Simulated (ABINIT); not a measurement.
The ABINIT input:

```
# Datasets: ground state, then fixed potential
ndtset 2

# Pseudopotentials
pp_dirpath "./"
pseudos "Re.GGA_PBE-JTH.xml"

# Structure
acell 5.2277145291 5.227714529 16.8919692228
rprim
     1.0000000000     0.0000000000     0.0000000000
    -0.5000000000     0.8660254038     0.0000000000
     0.0000000000     0.0000000000     1.0000000000
ntypat 1
znucl 75
natom 4
typat 1 1 1 1
xcart
     1.3831936971     0.7985872532     6.7041338700
     0.0000000000     0.0000000000     4.4694225800
    -0.0000000001     1.5971745066     2.2347112900
     0.0000000000     0.0000000000     0.0000000000 Angstrom

# Plane-wave basis
ecut 17.0
pawecutdg 34.0

# Exchange and correlation
ixc 23

# Bands and occupations
occopt 3
tsmear 0.05 eV

# SCF cycle
nstep 100

# Output
iomode 3
prtwf 0
prteig 0
prtebands 0
enunit 1
prtden1 1

# Dataset 1
kptopt1 1
ngkpt1 11 11 3
nshiftk1 1
shiftk1 0.0 0.0 0.0
nband1 36
tolvrs1 1.0e-9

# Dataset 2: bands along G-M-K-G-A-L-H-A
iscf2 -2
getden2 1
nband2 40
nbdbuf2 2
tolwfr2 1.0e-12
kptopt2 -7
ndivsm2 8
prteig2 1
prtvol2 -3
kptbounds2
     0.0000000000     0.0000000000     0.0000000000
     0.5000000000     0.0000000000     0.0000000000
     0.3333333333     0.3333333333     0.0000000000
     0.0000000000     0.0000000000     0.0000000000
     0.0000000000     0.0000000000     0.5000000000
     0.5000000000     0.0000000000     0.5000000000
     0.3333333333     0.3333333333     0.5000000000
     0.0000000000     0.0000000000     0.5000000000
```

System: Re, space group P6_3/mmc (No. 194), 4 atoms in the cell.

Level of theory: WC, JTH PAW PBE v2.0, no spin polarisation, no spin-orbit coupling, 11×11×3 k mesh, 463 eV cutoff, Fermi-Dirac smearing of 0.05 eV; code ABINIT 10.8.3 (patched build).

What will the band structure look like? The path is Γ–M–K–Γ–A–L–H–A.

A metal: 7 bands cross the Fermi level along this path. Bands cross the Fermi level on every line of the path. At M the nearest levels lie 0.80 eV below and 0.32 eV above the Fermi level.

The PAW data sets were made with another functional. Spin-orbit coupling is left out, which matters for Re.

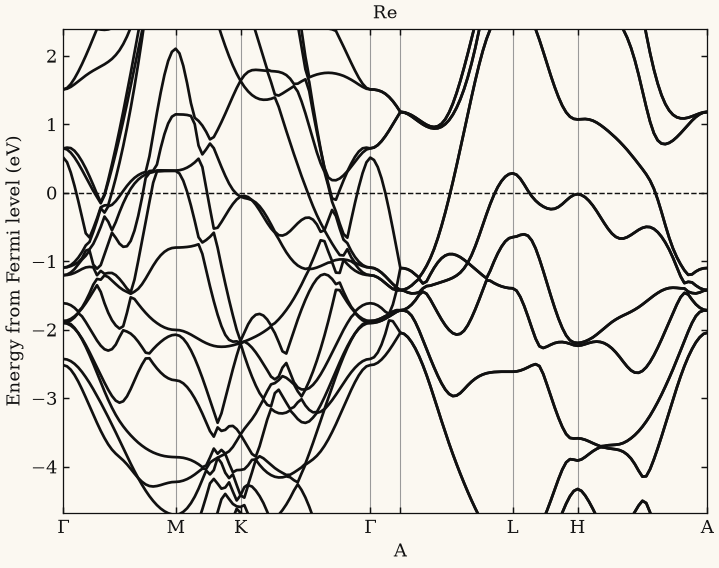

Band structure. Energies are counted from the Fermi level. The path runs straight from each named point to the next.

The WC band structure behind this (4 atoms in its input) took 3.7 min of wall time on one thread of Arm Neoverse V1. Command: `abinit run.abi > log 2>&1`. The host was shared, so the time is rough.
